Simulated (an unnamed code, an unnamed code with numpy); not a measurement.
# Band extrema and thermoelectric coefficients of MgO (Periclase)

Aim: where do the bands of MgO (Periclase) have their extrema, how heavy are electrons and holes, and what Seebeck coefficient follows?

Program: the unnamed code. Level of theory: DFT PBEsol, scalar-relativistic, plane waves, norm-conserving pseudopotentials. Results are calculated unless marked as measured.

**What experiment says.**

For MgO, rocksalt (bulk crystal), “Electronic structure of alkaline earth and post-transition metal oxides” (2009, arxiv:0908.1581) quotes earlier work: band gap (literature experimental gap) 7.83 eV [Literature value based on experiment; other listed experimental values range from 7.7 to …].

Most raw output is cut from this account.

The database entry behind the starting cell differs from later determinations by our own check (about 0.1 % long), so it need not match the best structure at ambient conditions.

## (1) The structure

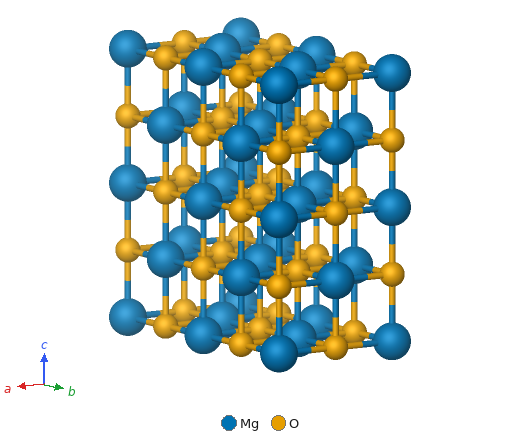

The cell as given, from a free direction (magnesium blue, oxygen orange). 1×2×2 cells are drawn. This picture shows the conventional cell, with its axes. Some periodic images of atoms are drawn too.

## (2) A first look on a coarse mesh

A coarse mesh with broad smearing shows cheaply whether there is a gap and how far the cell is from rest. The later settings follow from it.

Input file input.yaml:

```yaml
crystal:
  lattice:
    - [0.0, 2.1085, 2.1085]
    - [2.1085, 0.0, 2.1085]
    - [2.1085, 2.1085, 0.0]
  atoms:
    - { symbol: Mg, position: [0.0, 0.0, 0.0] }
    - { symbol: O, position: [0.5, 0.5, 0.5] }
kpoints:
  mp_grid: { grid: [8, 8, 8] }
hamiltonian:
  xc: pbesol
  pseudopotentials: { kind: nc }
scf:
  occupations: { method: gaussian, width: 0.05 }
output:
  forces: true
  stress: true
  eigenvalues: true
```

Launch:

```
dft run input.yaml --threads 4 --pin off --max-ram 9216MiB --backend cpu --events-out ev --progress --plain --runs-dir out
```

It took 1.2 s on 4 threads of Arm Neoverse V1, shared host; peak memory 0.28 GiB; 2.6 s of CPU time.

This step gave:

```yaml
free_energy: -2065.6768 eV
pressure: -0.3641 GPa
energy_per_atom: -1032.8384 eV
volume_per_atom: 9.374 Å³
vbm_k: 0, 0, 0
cbm_k: 0, 0, 0
gap_on_the_ground_state_mesh: 4.631 eV
direct_gap_on_the_ground_state_mesh: 4.631 eV
```

The cell starts near rest (-0.4 GPa), and the mesh shows a gap of 4.63 eV.

## (3) Run at the given cell

The cell keeps its given size, so that the results do not carry the functional's error in volume. Symmetry or small forces leave the ions in place.

input.yaml, the sections that differ from step 2:

```yaml
kpoints:
  mp_grid: { grid: [10, 10, 10] }
scf:
  occupations: { method: gaussian, width: 0.02 }
output:
  forces: true
  stress: true
  eigenvalues: true
  populations: true
  write_density: true
  write_potential: true
  elf: true
  volumetric_format: npy
# crystal, hamiltonian: as in step 2
```

The job ended after 1.2 s (4 threads; peak memory 0.31 GiB).

Numbers from this step:

| Item | Value |
| --- | --- |
| free energy | -2065.6769 eV |
| pressure | -0.3632 GPa |

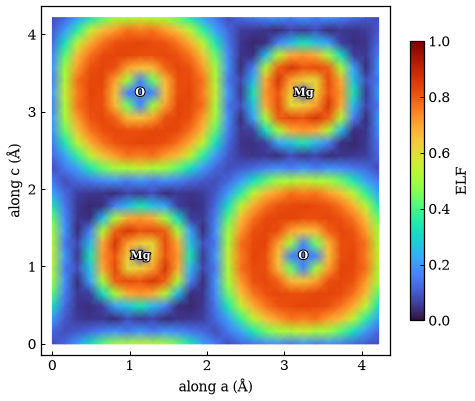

ELF in the ac plane of the conventional cell at fractional y = 0.000, with atoms of Mg and O within 0.2 Å of it. It is the smooth field of the valence electrons, not physical close to the nuclei. The map starts off the cell's origin, so that atoms lie inside it.

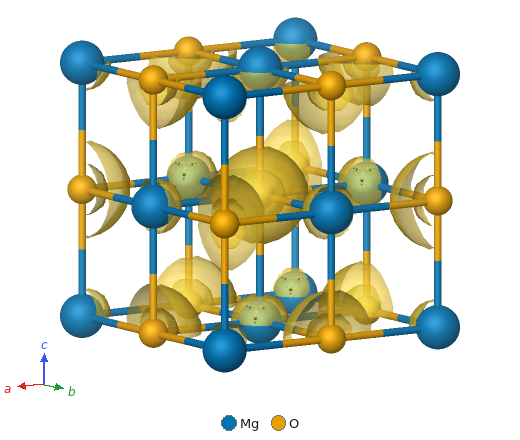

Surface of ELF = 0.78.

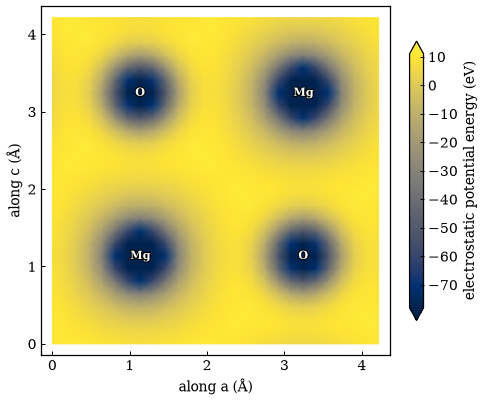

Electrostatic potential energy in the ac plane of the conventional cell at fractional y = 0.000, with atoms of Mg and O within 0.2 Å of it. With pseudopotentials it is smooth inside the atoms' cores, unlike the true potential. The map starts off the cell's origin, so that atoms lie inside it.

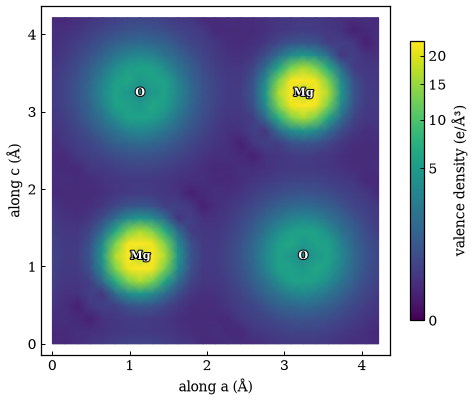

Valence density in the ac plane of the conventional cell at fractional y = 0.000, with atoms of Mg and O within 0.2 Å of it. It is the smooth field of the valence electrons, not physical close to the nuclei. The map starts off the cell's origin, so that atoms lie inside it. The colour scale is stretched toward low values.

The run ends at a pressure of -0.36 GPa.

## (4) Band mesh and path

Transport needs the bands over the whole zone. They are solved at fixed density on 20×20×20 points, with empty bands.

input.yaml, the sections that differ from step 3:

```yaml
kpoints:
  mp_grid: { grid: [10, 10, 10] }
  band_path:
    path:
      - [[0.0, 0.0, 0.0], [0.5, 0.0, 0.5], [0.625, 0.25, 0.625]]
      - [[0.375, 0.375, 0.75], [0.0, 0.0, 0.0], [0.5, 0.5, 0.5], [0.5, 0.25, 0.75], [0.5, 0.0, 0.5]]
    npoints: 8
scf:
  occupations: { method: gaussian, width: 0.01 }
  n_extra_bands: 8
output:
  eigenvalues: true
  boltztrap: { nscf_kmesh: [20, 20, 20] }
checkpoint:
  read: start.run
  write: ck
  compress: false
  write_wavefunctions: false
  write_every: 100000
# crystal, hamiltonian: as in step 3
```

The job ended after 3.4 s (4 threads; peak memory 0.38 GiB; 12 s of CPU time).

Numbers from this step:

* free energy: -2065.6770 eV
* energy per atom: -1032.8385 eV

The electronic bands at the labelled points (eV, zero at the Fermi level of the run; v1 is the highest filled band, c1 the lowest empty one):

```csv
point,v3,v2,v1,c1
Γ,-2.31,-2.31,-2.31,2.31
X,-6.40,-3.66,-3.66,6.71
U,-5.81,-5.03,-3.46,7.65
jump to K,-5.81,-5.03,-3.46,7.65
Γ,-2.31,-2.31,-2.31,2.31
L,-6.96,-2.96,-2.96,5.43
W,-5.28,-5.28,-4.09,9.19
X,-6.40,-3.66,-3.66,6.71
```

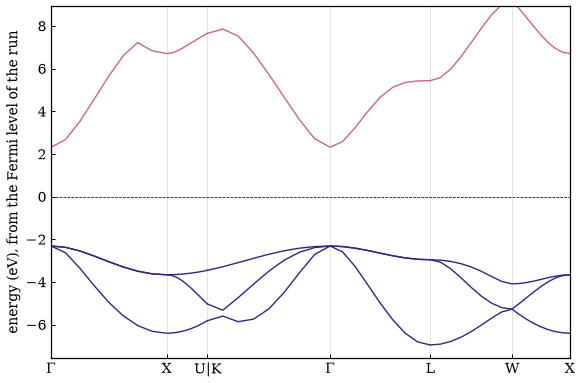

Electronic bands along the path; lines of filled and empty bands in two colours.

On this path the gap is direct, 4.63 eV, with the valence top at Γ and the conduction bottom at Γ.

## (5) Effective masses

The curvature is taken from levels at small steps around each extremum, in 13 directions and at two step lengths.

input.yaml, the sections that differ from step 4:

```yaml
kpoints:
  mp_grid: { grid: [10, 10, 10] }
output:
  eigenvalues: true
  eigenstates:
    kpoints:
      - [0.0, 0.0, 0.0]
      - [0.0, 0.002684626, 0.002684626]
      - [0.002684626, 0.0, 0.002684626]
      - [0.002684626, 0.002684626, 0.0]
      - [0.001898317, 0.001898317, 0.003796634]
      - [-0.001898317, 0.001898317, 0.0]
      - [0.001898317, 0.003796634, 0.001898317]
      - [-0.001898317, 0.0, 0.001898317]
      [... 98 more points cut here ...]
# crystal, hamiltonian, scf, checkpoint: as in step 4
```

Run time: 1.8 s. Hardware: 4 threads; peak memory 0.3 GiB; 6.6 s of CPU time.

This step gave:

* gap: 4.631 eV
* least direct gap at the extrema: 4.631 eV

Principal masses from central differences at 0.008 and 0.03 1/Å; none where several bands meet, where no mass tensor could be fitted or where the gap at the point is too small for a parabola. Band extrema:

```csv
band,point,k1,k2,k3,valleys in the zone,degeneracy,E - E_VBM (eV),direct gap there (eV),m1 (m_e),m2 (m_e),m3 (m_e),DOS mass of one valley (m_e),conductivity mass (m_e),non-parabolicity (1/eV)
conduction,Γ,0,0,0,1,1,4.631,4.631,0.343,0.343,0.343,0.343,0.343,-
valence,Γ,0,0,0,1,3,0,4.631,-,-,-,-,-,-
```

Cartesian directions of the cell. Directional masses, by row:

```csv
band,point,branch from the edge,offset from the edge (eV),m along 100 (m_e),m along 010 (m_e),m along 001 (m_e),m along 110 (m_e),m along 101 (m_e),m along 011 (m_e),m along 111 (m_e)
conduction,Γ,1,0,0.343,0.343,0.343,0.343,0.343,0.343,0.343
valence,Γ,1,0,2.1,2.1,2.1,5.83,5.83,5.83,3.66
valence,Γ,2,0,2.1,2.1,2.1,2.09,2.09,2.09,3.66
valence,Γ,3,0,0.385,0.385,0.385,0.345,0.345,0.345,0.333
```

The band alignment (eV, zero at the valence-band maximum):

```csv
,energy (eV)
conduction Γ,4.63
valence Γ,0.00
valence Γ,0.00
valence Γ,0.00
```

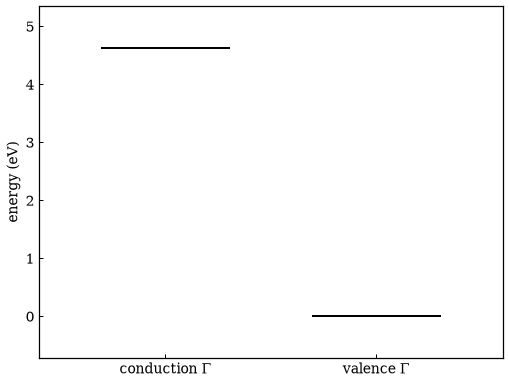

Band alignment.

The refined gap is 4.631 eV, within a few meV of the value on the ground-state mesh. The valence top is threefold here, which spin–orbit coupling would split.

## (6) Boltzmann transport at constant relaxation time

Boltzmann transport with one relaxation time: doping only moves the chemical potential, and τ drops out of the Seebeck and Hall coefficients.

This step: DFT PBEsol, scalar-relativistic, plane waves, norm-conserving pseudopotentials (unnamed code with numpy post-processing).

This step gave:

* hole density-of-states mass at 300 K: 5.19 m_e, all valleys
* electron density-of-states mass at 300 K: 0.351 m_e, all valleys; rough where light
* gap used: 4.631 eV

Rigid bands, constant relaxation time; rows that the mesh does not resolve are left out; x, y and z agree. Transport, by row, the first 40 of 46 rows:

```csv
T (K),"doping (cm^-3, + holes)",mu - E_VBM (eV),S x (uV/K),sigma/tau x (1/(Ω m s)),kappa_e/tau x (W/(m K s)),S² sigma/tau x (W/(m K² s)),"R_H, B along z (cm³/C)",Lorenz number (1e-8 V²/K²),conductivity mass (m_e),minority/majority carriers,mean S with tau ~ 1/DOS (uV/K)
300,-1.00e21,5.499,-11.9,5.62e19,4.13e14,7.91e9,-0.00624,2.45,0.502,1.20e-93,-4.1
300,-3.00e20,5.059,-25,2.02e19,1.46e14,1.26e10,-0.0208,2.42,0.419,1.00e-85,-6.5
300,-1.00e20,4.845,-48.7,7.40e18,5.18e13,1.76e10,-0.0624,2.33,0.381,1.20e-81,-31.4
300,-3.00e19,4.723,-100.3,2.33e18,1.50e13,2.35e10,-0.208,2.14,0.363,4.40e-79,-71.8
300,-3.00e18,4.621,-267,2.39e17,1.34e12,1.70e10,-2.07,1.87,0.354,2.30e-76,-221.7
300,-1.00e18,4.59,-358.9,7.96e16,4.41e11,1.03e10,-6.23,1.84,0.354,2.30e-75,-310.9
300,-1.00e17,4.529,-556.1,7.96e15,4.38e10,2.46e9,-62.3,1.83,0.354,2.50e-73,-506.6
300,1.00e17,0.2067,910.4,1.23e15,6.85e9,1.02e9,81.7,1.85,2.28,2.50e-73,862.5
300,1.00e18,0.1472,712,1.23e16,6.85e10,6.25e9,8.17,1.85,2.28,2.50e-75,664.1
300,3.00e18,0.1187,617.4,3.70e16,2.05e11,1.41e10,2.72,1.85,2.28,2.80e-76,569.6
300,1.00e19,0.0874,513.8,1.23e17,6.85e11,3.26e10,0.816,1.85,2.28,2.50e-77,466.2
300,3.00e19,0.0584,419.6,3.70e17,2.06e12,6.52e10,0.272,1.86,2.28,2.70e-78,372.5
300,1.00e20,0.0252,317.4,1.24e18,6.94e12,1.25e11,0.081,1.87,2.28,2.20e-79,272
300,3.00e20,-0.0089,227,3.72e18,2.13e13,1.92e11,0.0267,1.91,2.27,2.00e-80,185.4
300,1.00e21,-0.0592,137,1.24e19,7.61e13,2.33e11,0.00782,2.04,2.27,8.50e-82,102.5
600,-1.00e21,5.495,-24.3,5.61e19,8.12e14,3.32e10,-0.00624,2.41,0.502,6.10e-47,-8
600,-3.00e20,5.053,-49.3,2.00e19,2.81e14,4.88e10,-0.0208,2.33,0.422,1.00e-42,-21.1
600,-1.00e20,4.834,-93.5,7.29e18,9.45e13,6.37e10,-0.0625,2.16,0.387,2.20e-40,-62.4
600,-3.00e19,4.701,-169.2,2.28e18,2.70e13,6.52e10,-0.208,1.97,0.371,9.60e-39,-130.2
600,-1.00e19,4.621,-254,7.69e17,8.69e12,4.97e10,-0.625,1.88,0.366,1.30e-37,-210.4
600,-3.00e18,4.551,-354.2,2.32e17,2.57e12,2.91e10,-2.08,1.85,0.365,1.70e-36,-308.3
600,-1.00e18,4.492,-447.8,7.74e16,8.52e11,1.55e10,-6.24,1.83,0.364,1.60e-35,-401.1
600,-1.00e17,4.372,-645.8,7.74e15,8.50e10,3.23e9,-62.4,1.83,0.364,1.70e-33,-598.7
600,1.00e17,0.4693,1001,1.22e15,1.38e10,1.23e9,77,1.88,2.3,1.70e-33,951.5
600,1.00e18,0.3502,802.2,1.22e16,1.38e11,7.88e9,7.7,1.88,2.3,1.70e-35,753.1
600,3.00e18,0.2934,707.6,3.67e16,4.13e11,1.84e10,2.57,1.88,2.3,1.90e-36,658.4
600,1.00e19,0.231,603.9,1.22e17,1.38e12,4.46e10,0.77,1.88,2.3,1.70e-37,554.8
600,3.00e19,0.1738,509.4,3.67e17,4.14e12,9.53e10,0.256,1.88,2.3,1.80e-38,460.4
600,1.00e20,0.1101,406.2,1.22e18,1.38e13,2.02e11,0.0768,1.89,2.3,1.60e-39,357.6
600,3.00e20,0.0494,313.3,3.67e18,4.19e13,3.60e11,0.0255,1.9,2.3,1.70e-40,265.6
600,1.00e21,-0.0265,215.5,1.22e19,1.44e14,5.66e11,0.00754,1.97,2.31,1.10e-41,170.2
900,-3.00e20,5.044,-72.8,1.98e19,3.99e14,1.05e11,-0.0209,2.24,0.427,3.20e-28,-36.4
900,-1.00e20,4.816,-130.6,7.14e18,1.32e14,1.22e11,-0.0626,2.05,0.395,1.80e-26,-90
900,-3.00e19,4.663,-216.6,2.22e18,3.82e13,1.04e11,-0.209,1.91,0.381,4.30e-25,-171.8
900,-1.00e19,4.559,-305.5,7.47e17,1.25e13,6.98e10,-0.626,1.86,0.377,4.90e-24,-258.5
900,-3.00e18,4.46,-407.2,2.25e17,3.72e12,3.73e10,-2.09,1.84,0.376,5.90e-23,-359.1
900,-1.00e18,4.372,-501.3,7.51e16,1.24e12,1.89e10,-6.26,1.83,0.375,5.40e-22,-452.9
900,-1.00e17,4.193,-699.4,7.52e15,1.24e11,3.68e9,-62.6,1.83,0.375,5.50e-20,-650.9
900,1.00e17,0.7538,1056,1.20e15,2.05e10,1.34e9,73.7,1.9,2.35,5.50e-20,1002
900,1.00e18,0.5752,857.9,1.20e16,2.05e11,8.83e9,7.37,1.9,2.35,5.50e-22,804.1
```

Mean of the diagonal. The Seebeck coefficient by p-type doping:

```csv
p-type doping (cm^-3),300 K (μV/K),600 K (μV/K),900 K (μV/K)
1.0e17,910,1001,1056
1.0e18,712,802,858
3.0e18,617,708,763
1.0e19,514,604,660
3.0e19,420,509,565
1.0e20,317,406,462
3.0e20,227,313,368
1.0e21,137,216,268
```

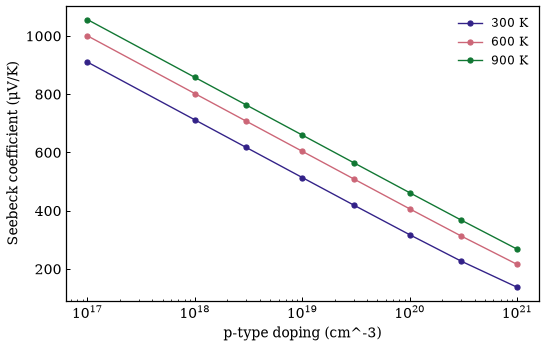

Seebeck coefficient, plotted against p-type doping.

Table of density of states by energy, zero at the valence-band maximum; read off at these points:

```csv
energy (eV),density of states (states/eV/cell)
-1.50,1.60
-1.00,2.65
-0.70,2.96
-0.50,1.67
0.00,0.0985
0.50,0
1.00,0
1.50,0
2.00,0
2.50,0
3.00,0
3.50,0
4.00,0
4.50,0
5.00,0.0195
5.50,0.037
6.00,0.0665
```

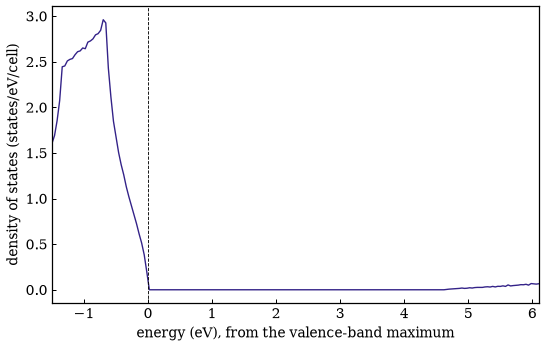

Density of states against energy.

Settings: bands on 20×20×20 points, 1607 star functions (5 a point), sums on 120×120×120; no shift of the gap.

The thermal density-of-states mass of electrons, 0.35 mₑ, agrees with 0.34 mₑ from the curvature and the valley count.

## (7) Summary of results

| Property | Result |
| --- | --- |
| gap | 4.631 eV, direct |
| valence-band maximum | Γ |
| conduction-band minimum | Γ |
| electron masses (mₑ) | 0.343, 0.343, 0.343 |
| hole masses along [100], from the top branch down (mₑ) | 2.1, 2.1, 0.385 |
| hole masses along [111], from the top branch down (mₑ) | 3.66, 3.66, 0.333 |
| Seebeck coefficient at 300 K, p-type 1e19 cm⁻³ (x, y, z) | 514, 514, 514 µV/K |

**Reading.** MgO (Periclase) has a direct gap of 4.63 eV at this level, from Γ to Γ, with conductivity masses of 0.34 mₑ (from the curvature) for electrons and 2.3 mₑ (thermal average) for holes. The conduction valley is nearly isotropic. The valence top is 3-fold degenerate, so holes have several branches whose masses depend on direction. At 1e20 cm⁻³ and 300 K the power factor over τ is larger for holes, by a factor of 7.1; equal relaxation times are assumed, which favours heavy bands. Between 1e17 and 1e18 cm⁻³ the Seebeck coefficient of holes falls by 198 µV/K, the (k/e) ln 10 = 198 µV/K a decade of a non-degenerate gas. Semilocal functionals usually give gaps that are too small, and light masses that are too light along with them. Without spin–orbit coupling the valence top is threefold; the coupling would split off one band and change the heavy-hole masses.

Calculation against experiment:

| quantity | measured | PBEsol norm-conserving |
| --- | --- | --- |
| band gap (least gap) (eV) | 7.83 | 4.63 (-3.20 eV) |

Measured values from arxiv:0908.1581 (2009).

**Verdict.** The band gap is off by -3.20 eV: a clear miss. Local and semilocal functionals usually give gaps below the measured ones. Zero-point and thermal motion shift the measured gap.

[Launcher and loader lines and one remark on files are left out of these logs.]

[Logs are printed without paths, hosts, clocks, repeated set-up lines and the standing remarks that a program may print on its own settings, such as how far it seeks lower states.]

[Hosts, paths, dates, database ids (printed as entryN), source tags and the programs' standing remarks are cut or masked in the printed files.]
